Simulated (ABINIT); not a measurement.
# Infrared lines of ZnSe

Stilleite (ZnSe) in the cubic space group F4̄3m, with a = 5.567 Å. The modes were computed with LDA in ABINIT, at the computed lattice constants. Each line is drawn with a width of 12 cm⁻¹, chosen for the plot; the lines are those of transverse modes, and the longitudinal ones of polar modes lie higher.

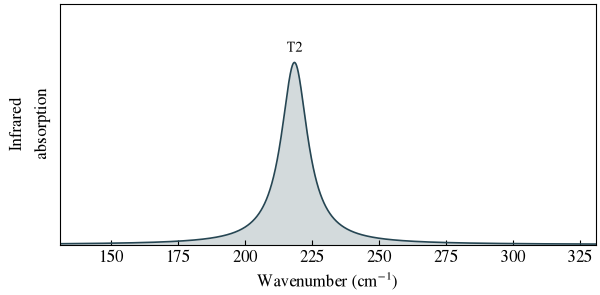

With two atoms in the primitive cell there are 3 optical modes. The two transverse ones lie at 218.6 cm⁻¹; the longitudinal one is lifted by its electric field. The vibrations raise the dielectric constant from 7.52 (electrons alone) to 10.10. By the Lyddane–Sachs–Teller relation the longitudinal partner of the single infrared mode then lies at 253 cm⁻¹.

Wall times in the study that this comes from, which may hold more runs than are used here (ABINIT, LDA, ZnSe, 2 atoms, k-mesh 6×6×6, cutoff 48 Ha), on shared hosts:

| run | hardware | wall time |
| --- | --- | --- |
| single point | 8 MPI ranks of Arm Neoverse V2 | 20 s |
| zone-centre linear response | 8 MPI ranks of Arm Neoverse V2 | 20 min |
| zone-centre analysis | 1 thread of Arm Neoverse V2 | 0.51 s |

Each time is that of one step. Some steps read the files of earlier runs, which need not all be listed here.
